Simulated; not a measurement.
## H_i (4-fold void) (+1) in a 72-atom cell of MgH2 (P4_2/mnm)

How does the lattice of MgH2 (P4_2/mnm) respond to H_i (4-fold void) at charge +1, and which states lie at the filling edge? The model is a cell of 72 host atoms with 1 H put in.

Method: plane-wave PAW DFT, LDA; relaxation and single points of a defect supercell at fixed charge in a uniform background.

## Step 1: The starting structure

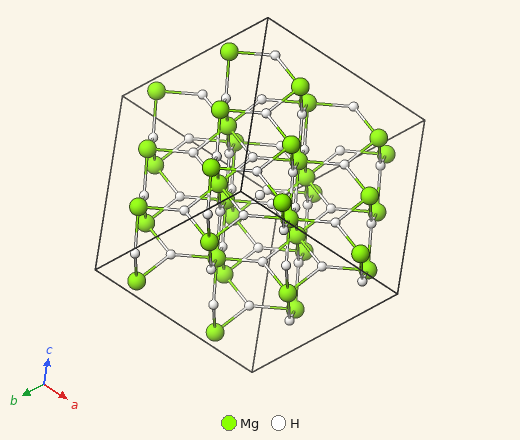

Start, viewed from a free direction; magnesium green, hydrogen white. Some periodic images of atoms are drawn too.

The cell holds 73 atoms: 24 Mg and 49 H. Cell: a = 8.858 Å, b = 8.858 Å, c = 8.919 Å, α = 90.0°, β = 90.0°, γ = 90.0°. It derives from MgH2 (space group P4_2/mnm). Nearest the centre at fractional (0.250, 0.000, 0.750): H73 at 0.00 Å, H33 at 1.77 Å, H17 at 1.77 Å, H16 at 1.77 Å, H36 at 1.77 Å, Mg31 at 2.34 Å, Mg14 at 2.34 Å, Mg50 at 2.34 Å. The cell carries charge +1.

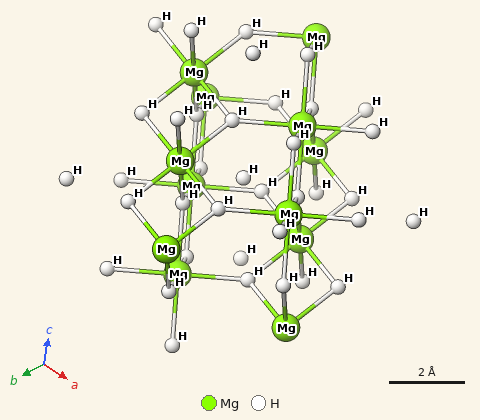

The atoms within 5 Å of the centre. Bonds to atoms that aren't drawn are left out.

As a file:

```xyz
73
Lattice="8.8582 0.0000 0.0000 0.0000 8.8582 0.0000 0.0000 0.0000 8.9195" Properties=species:S:1:pos:R:3 pbc="T T T"
Mg    2.2146    2.2146    1.4866
Mg    0.0000    0.0000    0.0000
H     3.0810    3.0810    0.0000
H     3.5627    0.8664    1.4866
H     1.3482    1.3482    0.0000
H     0.8664    3.5627    1.4866
Mg    2.2146    2.2146    4.4597
Mg    0.0000    0.0000    2.9732
H     3.0810    3.0810    2.9732
H     3.5627    0.8664    4.4597
H     1.3482    1.3482    2.9732
H     0.8664    3.5627    4.4597
Mg    2.2146    2.2146    7.4329
Mg    0.0000    0.0000    5.9463
H     3.0810    3.0810    5.9463
H     3.5627    0.8664    7.4329
H     1.3482    1.3482    5.9463
H     0.8664    3.5627    7.4329
Mg    2.2146    6.6437    1.4866
Mg    0.0000    4.4291    0.0000
H     3.0810    7.5101    0.0000
H     3.5627    5.2955    1.4866
H     1.3482    5.7773    0.0000
H     0.8664    7.9919    1.4866
Mg    2.2146    6.6437    4.4597
Mg    0.0000    4.4291    2.9732
H     3.0810    7.5101    2.9732
H     3.5627    5.2955    4.4597
H     1.3482    5.7773    2.9732
H     0.8664    7.9919    4.4597
Mg    2.2146    6.6437    7.4329
Mg    0.0000    4.4291    5.9463
H     3.0810    7.5101    5.9463
H     3.5627    5.2955    7.4329
H     1.3482    5.7773    5.9463
H     0.8664    7.9919    7.4329
Mg    6.6437    2.2146    1.4866
Mg    4.4291    0.0000    0.0000
H     7.5101    3.0810    0.0000
H     7.9919    0.8664    1.4866
H     5.7773    1.3482    0.0000
H     5.2955    3.5627    1.4866
Mg    6.6437    2.2146    4.4597
Mg    4.4291    0.0000    2.9732
H     7.5101    3.0810    2.9732
H     7.9919    0.8664    4.4597
H     5.7773    1.3482    2.9732
H     5.2955    3.5627    4.4597
Mg    6.6437    2.2146    7.4329
Mg    4.4291    0.0000    5.9463
H     7.5101    3.0810    5.9463
H     7.9919    0.8664    7.4329
H     5.7773    1.3482    5.9463
H     5.2955    3.5627    7.4329
Mg    6.6437    6.6437    1.4866
Mg    4.4291    4.4291    0.0000
H     7.5101    7.5101    0.0000
H     7.9919    5.2955    1.4866
H     5.7773    5.7773    0.0000
H     5.2955    7.9919    1.4866
Mg    6.6437    6.6437    4.4597
Mg    4.4291    4.4291    2.9732
H     7.5101    7.5101    2.9732
H     7.9919    5.2955    4.4597
H     5.7773    5.7773    2.9732
H     5.2955    7.9919    4.4597
Mg    6.6437    6.6437    7.4329
Mg    4.4291    4.4291    5.9463
H     7.5101    7.5101    5.9463
H     7.9919    5.2955    7.4329
H     5.7773    5.7773    5.9463
H     5.2955    7.9919    7.4329
H     2.2146    0.0000    6.6896
```

The host's dielectric constants go in as inputs: (4.16, 4.16, 4.21) for the electrons alone, (11.89, 11.89, 8.50) with the ions, from a response run on this crystal (DFPT, PBEsol) at that run's own cell.

The cell's shortest repeat is 8.9 Å.

## Step 2: Relaxing the atoms, LDA

Random displacements of about 0.05 Å break the site symmetry at the start, so that the relaxation can reach a distorted minimum if there is one. Forces are taken at the zone centre alone. The cell holds 1 electron fewer than the neutral one, with a uniform background that keeps it neutral on the whole.

The input, qp1.relax_smeared/input.yaml:

```yaml
crystal:
  lattice:
    - [4.42912451, 0.0, 0.0]
    - [0.0, 4.42912451, 0.0]
    - [0.0, 0.0, 2.9731592]
  atoms:
    - { symbol: Mg, position: [0.5, 0.5, 0.5] }
    - { symbol: Mg, position: [0.0, 0.0, 0.0] }
    - { symbol: H, position: [0.69561272, 0.69561272, 0.0] }
    - { symbol: H, position: [0.80438728, 0.19561272, 0.5] }
    - { symbol: H, position: [0.30438728, 0.30438728, 0.0] }
    - { symbol: H, position: [0.19561272, 0.80438728, 0.5] }
  supercell: [2, 2, 3]
  defects: [{ interstitial: { symbol: H, position: [0.25, 0.0, 0.75] } }]
total_charge: 1
basis:
  ecutwfc: 420
  xc_grid: 2
hamiltonian:
  xc: lda
kpoints:
  mp_grid: { grid: [1, 1, 1] }
scf:
  occupations: { method: fermi_dirac, width: 0.01 }
  max_iter: 100
output:
  forces: true
  charged_corrections: { epsilon: [4.16, 4.16, 4.21], static_epsilon: [11.89, 11.89, 8.5] }
relax:
  f_tol: 0.01
  max_steps: 80
  random_displacement: { amplitude: 0.05, seed: 7 }
checkpoint:
  write: "../qp1.relax_smeared.run"
  compress: false
  write_wavefunctions: true
  write_every: 100000
```

Launch:

```
$ dft run input.yaml --threads 4 --pin off --max-ram 7536MiB --backend cpu --events-out ev --progress --plain --runs-dir out
```

Numbers of over 12 decimals in the logs are rounded to 6 here.

Log:

```text
[... repeated set-up lines and file paths are left out, and long positions are rounded to six places ...]
Engine: dft, x86_64-unknown-linux-gnu
Pseudopotentials: kind: paw
Pseudopotential: Mg, paw, valence charge 10, recommended cutoff 420 eV (normal), Mg.paw
Pseudopotential: H, paw, valence charge 1, recommended cutoff 420 eV (normal), H.paw
Functional definition: SPW92
  exchange = slater_x
  correlation = pw_c
Crystal: 73 atoms, lattice volume = 699.899 Å³
Basis set: ecut = 420 eV, 13653 PW (Γ), exchange–correlation on 120×120×120 points (8 copies of the dense FFT grid, shifted against one another)
Bands: 217, of which v1, the nominal top of the filled ones, is band 144 counted from 1 (143 counted from 0)
Symmetry: 1 space group operations
k-points: 1
Non-local potential: Mg, projectors of the file, l = 0: 3, l = 1: 2, l = 2: 1
Non-local potential: H, projectors of the file, l = 0: 2, l = 1: 1
PAW form: soft (Blöchl's): semilocal exchange-correlation on the pseudo side does not see the compensation charge
PAW frozen core: Mg, regenerated for the run's functional, and the local potential with it (the file was generated under x = pbe(κ = 0.804, μ = 0.219515), c = pbe(β = 0.066725))
PAW one-centre angular grid: Mg, 110 points (default); XC on 64 Gauss nodes
PAW one-centre angular grid: H, 110 points (default); XC on 64 Gauss nodes
Initial density: superposition of atomic densities (neutral atoms scaled as one to the charged cell's electrons: chi_scale 0, normalization atom), corrected by the library's trained network
Initial wavefunctions: pseudopotential atomic-orbital guess
Functional: x = slater, c = lda
SCF iter   1: F=—  HF=-46419.177045 eV  |F-HF|=—  |Δ(HF+E_count)|=         —  Δρ=1.42e-2  dr2=2.11e0  ethr=1.77e-3  ⟨swp⟩=6.0  Hψ=878  notcnv=0  defer=24
preconditioner: auto → Resta (q_TF=auto, 2.353 Å⁻¹)  ε∞=2.9  [insulator: Δε(μ)=2.440 eV  Ē_g=10.083 eV  σ=0.010 eV  W_gap=1.00  n_scr=170 (ndim 8)  ℏωp=13.8 eV  f_vac=0.000  D(μ)=0.00/eV (n_scr^D=0)  ε∞_Penn≈2.9]
SCF iter   2: F=—  HF=-46418.526090 eV  |F-HF|=—  |Δ(HF+E_count)|=   6.51e-1  Δρ=6.69e-3  dr2=4.16e-1  ethr=7.33e-4  ⟨swp⟩=2.0  Hψ=256  notcnv=0  defer=66
SCF iter   3: F=—  HF=-46418.349387 eV  |F-HF|=—  |Δ(HF+E_count)|=   1.77e-1  Δρ=1.13e-3  dr2=1.16e-2  ethr=1.45e-4  ⟨swp⟩=5.0  Hψ=212  notcnv=0  defer=67
SCF iter   4: F=—  HF=-46418.346011 eV  |F-HF|=—  |Δ(HF+E_count)|=   3.38e-3  Δρ=2.71e-4  dr2=4.95e-4  ethr=4.03e-6  ⟨swp⟩=2.0  Hψ=304  notcnv=0  defer=67
SCF iter   5: F=—  HF=-46418.345929 eV  |F-HF|=—  |Δ(HF+E_count)|=   8.25e-5  Δρ=5.08e-5  dr2=2.95e-5  ethr=1.72e-7  ⟨swp⟩=2.0  Hψ=194  notcnv=0  defer=67
SCF iter   6: F=-46418.345925 eV  HF=-46418.345924 eV  |F-HF|=9.40e-8  |Δ(HF+E_count)|=   4.35e-6  Δρ=1.36e-5  dr2=1.23e-6  ethr=8.68e-10  ⟨swp⟩=4.0  Hψ=557  notcnv=0
SCF 1 converged in 6 iterations: F = -46418.345925 eV  dr2 = 1.23e-6
  greatest PAW one-centre occupation: 1.000 electrons in one spin orbital (limit 2), on the Mg atom at site 12 (counted from 0), in its partial waves of l = 1
relax step   1: F+E_penalty+E_count = -46418.34592455 eV  Δ(F+E_penalty+E_count) = +0.000e0 eV  max|allowed force component| = 1.008e0 eV/Å  Δτ_max = 0.0000 Å  (6 SCF iters, dr2 threshold 2.50e-6 eV, accepted)
[... the SCF cycles and remarks between the steps are left out from here to the last step ...]
relax step   2: F+E_penalty+E_count = -46419.43645878 eV  Δ(F+E_penalty+E_count) = -1.091e0 eV  max|allowed force component| = 6.612e-1 eV/Å  Δτ_max = 0.1950 Å  (5 SCF iters, dr2 threshold 6.35e-5 eV, accepted)
relax step   3: F+E_penalty+E_count = -46419.92815576 eV  Δ(F+E_penalty+E_count) = -4.917e-1 eV  max|allowed force component| = 9.667e-1 eV/Å  Δτ_max = 0.1951 Å  (5 SCF iters, dr2 threshold 2.73e-5 eV, accepted)
relax step   4: F+E_penalty+E_count = -46420.24480970 eV  Δ(F+E_penalty+E_count) = -3.167e-1 eV  max|allowed force component| = 4.488e-1 eV/Å  Δτ_max = 0.1952 Å  (5 SCF iters, dr2 threshold 1.00e-4 eV, accepted)
relax step   5: F+E_penalty+E_count = -46420.45902023 eV  Δ(F+E_penalty+E_count) = -2.142e-1 eV  max|allowed force component| = 3.457e-1 eV/Å  Δτ_max = 0.1948 Å  (4 SCF iters, dr2 threshold 4.34e-5 eV, accepted)
relax step   6: F+E_penalty+E_count = -46420.57197889 eV  Δ(F+E_penalty+E_count) = -1.130e-1 eV  max|allowed force component| = 3.992e-1 eV/Å  Δτ_max = 0.1741 Å  (5 SCF iters, dr2 threshold 2.58e-5 eV, accepted)
relax step   7: F+E_penalty+E_count = -46420.63632088 eV  Δ(F+E_penalty+E_count) = -6.434e-2 eV  max|allowed force component| = 4.701e-1 eV/Å  Δτ_max = 0.2000 Å  (4 SCF iters, dr2 threshold 9.45e-5 eV, accepted)
relax step   8: F+E_penalty+E_count = -46420.63219664 eV  Δ(F+E_penalty+E_count) = +4.124e-3 eV  max|allowed force component| = 1.233e0 eV/Å  Δτ_max = 0.1291 Å  (4 SCF iters, dr2 threshold 1.00e-4 eV, rejected (line search))
relax step   9: F+E_penalty+E_count = -46420.67728512 eV  Δ(F+E_penalty+E_count) = -4.096e-2 eV  max|allowed force component| = 1.444e-1 eV/Å  Δτ_max = 0.0623 Å  (5 SCF iters, accepted)
relax step  10: F+E_penalty+E_count = -46420.69302435 eV  Δ(F+E_penalty+E_count) = -1.574e-2 eV  max|allowed force component| = 1.765e-1 eV/Å  Δτ_max = 0.1000 Å  (5 SCF iters, dr2 threshold 1.97e-6 eV, accepted)
relax step  11: F+E_penalty+E_count = -46420.71742437 eV  Δ(F+E_penalty+E_count) = -2.440e-2 eV  max|allowed force component| = 3.007e-1 eV/Å  Δτ_max = 0.1475 Å  (5 SCF iters, dr2 threshold 2.94e-6 eV, accepted)
relax step  12: F+E_penalty+E_count = -46420.74596152 eV  Δ(F+E_penalty+E_count) = -2.854e-2 eV  max|allowed force component| = 3.234e-1 eV/Å  Δτ_max = 0.2000 Å  (4 SCF iters, dr2 threshold 9.04e-5 eV, accepted)
relax step  13: F+E_penalty+E_count = -46420.77289926 eV  Δ(F+E_penalty+E_count) = -2.694e-2 eV  max|allowed force component| = 1.268e-1 eV/Å  Δτ_max = 0.2000 Å  (4 SCF iters, dr2 threshold 1.00e-4 eV, accepted)
relax step  14: F+E_penalty+E_count = -46420.77906475 eV  Δ(F+E_penalty+E_count) = -6.165e-3 eV  max|allowed force component| = 2.610e-2 eV/Å  Δτ_max = 0.1026 Å  (5 SCF iters, dr2 threshold 2.47e-6 eV, accepted)
SCF iter   1: F=—  HF=-46420.779921 eV  |F-HF|=—  |Δ(HF+E_count)|=         —  Δρ=5.68e-4  dr2=1.52e-3  ethr=3.77e-6  ⟨swp⟩=5.0  Hψ=512  notcnv=0  defer=69
SCF iter   2: F=—  HF=-46420.779592 eV  |F-HF|=—  |Δ(HF+E_count)|=   3.29e-4  Δρ=2.74e-4  dr2=3.51e-4  ethr=5.29e-7  ⟨swp⟩=2.0  Hψ=251  notcnv=0  defer=69
SCF iter   3: F=—  HF=-46420.779517 eV  |F-HF|=—  |Δ(HF+E_count)|=   7.49e-5  Δρ=2.17e-5  dr2=3.78e-6  ethr=1.22e-7  ⟨swp⟩=2.0  Hψ=193  notcnv=0  defer=69
SCF iter   4: F=—  HF=-46420.779508 eV  |F-HF|=—  |Δ(HF+E_count)|=   9.47e-6  Δρ=3.60e-6  dr2=1.01e-7  ethr=1.31e-9  ⟨swp⟩=2.0  Hψ=196  notcnv=0  defer=69
SCF iter   5: F=-46420.779508 eV  HF=-46420.779508 eV  |F-HF|=1.02e-9  |Δ(HF+E_count)|=   2.05e-8  Δρ=7.20e-7  dr2=3.34e-9  ethr=3.47e-11  ⟨swp⟩=4.0  Hψ=510  notcnv=0
SCF 15 converged in 5 iterations: F = -46420.779508 eV  dr2 = 3.34e-9
relax step  15: F+E_penalty+E_count = -46420.77950799 eV  Δ(F+E_penalty+E_count) = -4.432e-4 eV  max|allowed force component| = 8.392e-3 eV/Å  Δτ_max = 0.0176 Å  (5 SCF iters, accepted)
NSCF: frozen V_eff on 1 k-points
the band table was solved once a step of the walk had ended and its energy, with any forces and stress, was formed, with the checks that follow a solve (958 applications of the Hamiltonian). They found nothing against the state; [...]
SCF converged after 5 iterations
Free energy (F): -46420.779508 eV
Harris-Foulkes:  -46420.779508 eV  (|F-HF|=1.02e-9)
Internal energy: -46420.779508 eV  (E = F + TS)
E sigma→0 (E₀):  -46420.779508 eV
Fermi energy:    3.975018 eV
--- Per-component energies (eV) ---
  E_band       = -8912.283203
  E_kinetic    = 2506.246842
  E_local      = -40930.814411  (includes V_loc(G=0)·N_el)
  E_nonlocal   = 2369.909156
  E_hartree    = 14658.591407
  E_xc         = -1129.648755
  E_vxc        = -1471.290853  (∫ρ·V_xc dr)
  E_paw        = -6525.971815  (= ΣΔE_a)
  E_vpaw       = -703.456378  (= ΣTr[D̂ρ^β])
  E_aug_tail   = -0.060399  (compensation charges beyond the density's cutoff)
  E_ewald      = -17372.643037
  E_core_change = 3.611504  (= ΣΔE_core)
  E_smearing   = -0.000000  (= −TS)
  E_closure    = 0.000000  (closes the sum)
  E_deformation_potential = 10.526928  (in the stress; not in F)
  Σ components = -46420.779508   (vs F -46420.779508, Δ=0.00e0)
--- Forces (eV/Å), atoms counted from 1 ---
  atom   1  Mg    -0.00010983     0.00188858     0.00180015
  atom   2  Mg     0.00024431     0.00111045    -0.00002769
  [... 10 atoms left out ...]
  atom  13  Mg    -0.00565389     0.00406470     0.00007847
  atom  14  Mg    -0.00126127    -0.00152654    -0.00020481
  [... 1 atom left out ...]
  atom  16  H     -0.00487126    -0.00741703     0.00031088
  atom  17  H      0.00087844    -0.00121367     0.00137981
  [... 3 atoms left out ...]
  atom  21  H      0.00170763     0.00326480    -0.00131476
  [... 9 atoms left out ...]
  atom  31  Mg    -0.00205329    -0.00277198     0.00028966
  [... 1 atom left out ...]
  atom  33  H      0.00310565     0.00372126     0.00200485
  [... 2 atoms left out ...]
  atom  36  H     -0.00008656    -0.00063935     0.00032769
  [... 13 atoms left out ...]
  atom  50  Mg     0.00162541    -0.00054207    -0.00469991
  [... 22 atoms left out ...]
  atom  73  H      0.00839248     0.00627972     0.00159384
  max |Σ_I F_I| component: 6.47e-6 eV/Å
--- Charged-cell corrections in eV (Makov–Payne, q = +1.000 e, ε = [11.890, 11.890, 8.500]) ---
  F (periodic)     = -46420.779508  (uncorrected; the corrections below are reported, never added to it)
  E_corr1          = +0.214129  (monopole, q²α_M/2ε̄L, of the cell on which ε is isotropic)
  F Makov-Payne    = -46420.565379  (F + E_corr1; no measured alignment; for a localised charge, not one spread in a band: unchecked)
  no potential alignment in this run, which stands beside a crystal: run the host's input off dft write-host-input, and read the two finished runs by dft place-levels (neither reads a slab, a wire or a sheet, whose cell leaves a vacuum)
--- Band table (eV) ---
  k-point 0: bands = ["-71.0438", "-71.0433", "-70.9746", "-70.7526", [... 209 left out ...] "13.9456", "14.0086", "14.0742", "14.1974"]
--- Relaxed structure (15 steps of the walk, 14 accepted, 0 SCFs on fresh bases) ---
  F+E_penalty+E_count = -46420.77950799 eV   max|allowed force component| = 8.392e-3 eV/Å
  atoms:
    - { symbol: Mg, position: [0.251667, 0.244835, 0.163642] }
    - { symbol: Mg, position: [-0.002258, -0.001515, -0.001203] }
    [... 10 atoms left out ...]
    - { symbol: Mg, position: [0.222209, 0.274512, 0.832266] }
    - { symbol: Mg, position: [-0.002295, -0.001437, 0.665713] }
    [... 1 atom left out ...]
    - { symbol: H, position: [0.426406, 0.133051, 0.831947] }
    - { symbol: H, position: [0.155574, 0.148256, 0.672614] }
    [... 3 atoms left out ...]
    - { symbol: H, position: [0.346535, 0.852938, -0.004758] }
    [... 9 atoms left out ...]
    - { symbol: Mg, position: [0.245676, 0.746688, 0.832262] }
    [... 1 atom left out ...]
    - { symbol: H, position: [0.346531, 0.852996, 0.669299] }
    [... 2 atoms left out ...]
    - { symbol: H, position: [0.094304, 0.900067, 0.832224] }
    [... 13 atoms left out ...]
    - { symbol: Mg, position: [0.520745, -0.024213, 0.649587] }
    [... 22 atoms left out ...]
    - { symbol: H, position: [0.362883, 0.069567, 0.831764] }
```

It took 12 s on 4 threads of AMD EPYC 9R45, shared host; peak memory 0.83 GiB.

Step by step:

```csv
step,energy less that of the first step (eV),largest force component (eV/Å)
1,0.0000,1.0078
2,-1.0905,0.6612
3,-1.5822,0.9667
4,-1.8989,0.4488
5,-2.1131,0.3457
6,-2.2261,0.3992
7,-2.2904,0.4701
8,-2.2863,1.2328
9,-2.3314,0.1444
10,-2.3471,0.1765
11,-2.3715,0.3007
12,-2.4000,0.3234
13,-2.4270,0.1268
14,-2.4331,0.0261
15,-2.4336,0.0084
```

Relaxation step 8 was tried and not accepted.

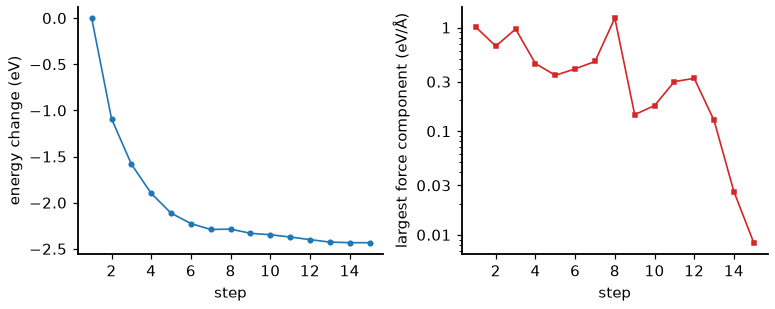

Energy and largest force along the relaxation.

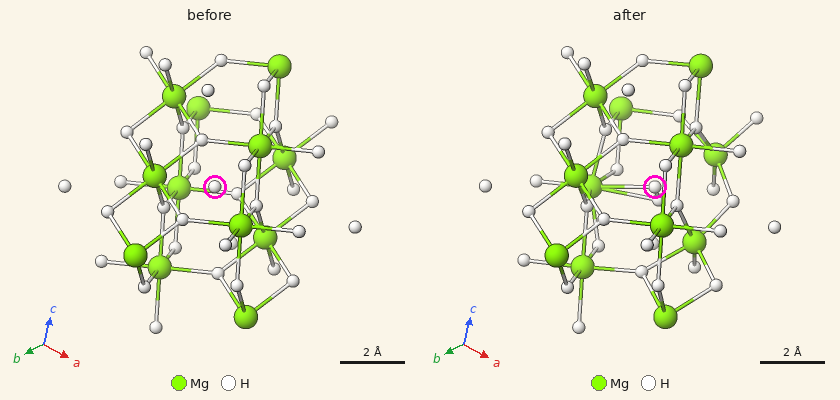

Before and after: the atoms that start within 5 Å of the centre. H73, which moves most, is ringed if it is among them. Bonds to atoms that aren't drawn are left out.

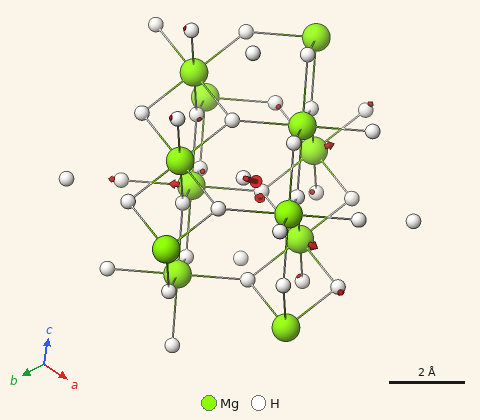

Displacements in the relaxation from the typed sites near the centre, scaled, the mean shift taken out; the longest in the cell stands for 1.38 Å. Bonds to atoms that aren't drawn are left out.

The atoms that moved most (Å, from the sites as typed, ahead of the random displacement, the mean shift of all atoms taken out):

```csv
atom,dx,dy,dz,length
H73,0.997,0.619,0.729,1.382
H16,0.212,0.315,-0.013,0.380
Mg13,-0.249,0.220,-0.010,0.332
Mg50,0.181,-0.212,-0.153,0.318
Mg38,0.179,-0.211,0.132,0.307
H18,-0.152,0.124,-0.010,0.196
H66,0.039,-0.071,-0.157,0.177
H60,0.041,-0.069,0.136,0.158
```

The largest force component ends at 0.0084 eV/Å, within the tolerance of 0.01 eV/Å. The energy fell by 2.43 eV, counted from the randomly displaced start.

Neighbours of H73 at the end:

```csv
atom,distance (Å)
H16,0.796
Mg13,2.202
Mg50,2.299
Mg38,2.304
H33,2.409
H21,2.414
H17,2.423
H5,2.428
```

Among the atoms that came to bonding distance: H16–H73 0.80 Å (from 1.77).

(Continued in part 2 of 2.)

[Logs are printed without paths, hosts, clocks, repeated set-up lines and the standing remarks that a program may print on its own settings, such as how far it seeks lower states.]

[Hosts, paths, dates, database ids (printed as entryN), source tags and the programs' standing remarks are cut or masked in the printed files.]

[A defect's name tells the site on which it was built; relaxed atoms can leave that site.]

[For some hosts the program warned that the k-mesh of the response run may be too coarse for force constants and the static dielectric constant; such warnings are not shown here.]
